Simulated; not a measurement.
# Ti₂C: crystal structure

Ti₂C in the cubic space group Fd3̄m, a = 8.621 Å. This is the relaxed structure, by r²SCAN.

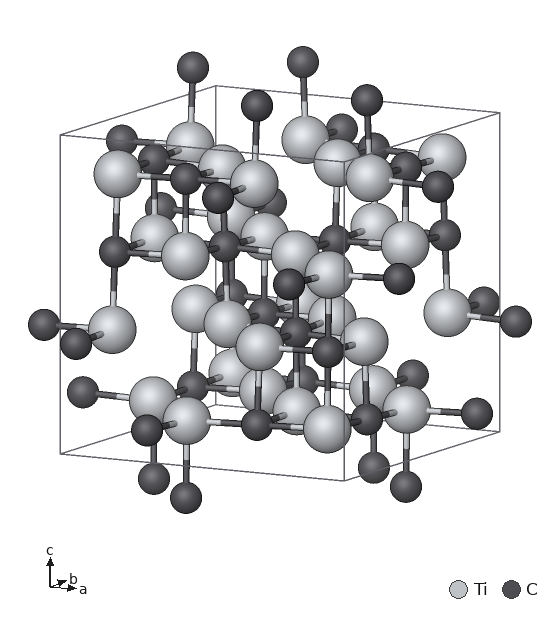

Thin lines mark the conventional cell. Atoms beyond the cell are drawn where they complete the neighbours of those inside.

Around each Ti lie three C, 2.10 Å away. Each C is bound to six Ti. The bonds link all atoms into one three-dimensional net.

The conventional cell holds 16 formula units in 640.7 Å³, which makes a density of 4.47 g/cm³. Whether Ti₂C takes this structure at room conditions isn't tested here.

Run time: 2.6 min on 1 thread of Arm Neoverse V2, shared host (cell relaxation, r2SCAN, Ti2C, 12 atoms, k-mesh 8×8×8, cutoff 500 eV).
